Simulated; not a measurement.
# Thermal expansion of NaH

NaH in the cubic space group Fm3̄m, a = 4.794 Å. Computed with r²SCAN phonons from the program in the quasi-harmonic approximation.

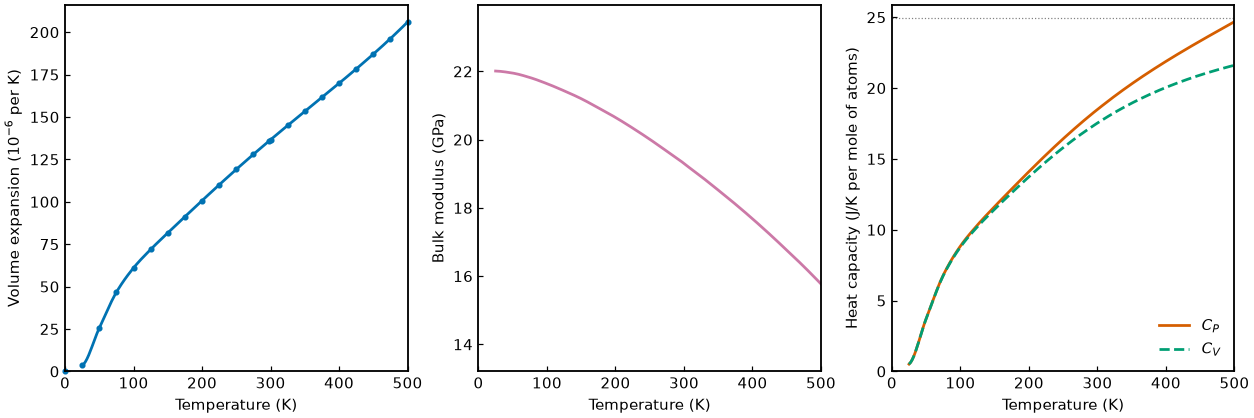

At 300 K the volume grows by 136.6 × 10⁻⁶ per kelvin, which is 45.5 × 10⁻⁶ for a length. The bulk modulus falls from 22.0 GPa near 0 K to 15.8 GPa at 500 K. At 500 K the heat capacity at constant pressure exceeds that at constant volume by 3.1 J/K per mole of atoms. These are quasi-harmonic values: phonons at several volumes, no other anharmonic effects.

Cost of the run (DFPT phonons and thermal expansion, r2SCAN, NaH, 2 atoms, k-mesh 8×8×8, cutoff 580 eV, q-mesh 4×4×4): 24 min of wall time on 4 threads of Arm Neoverse V2, shared host.
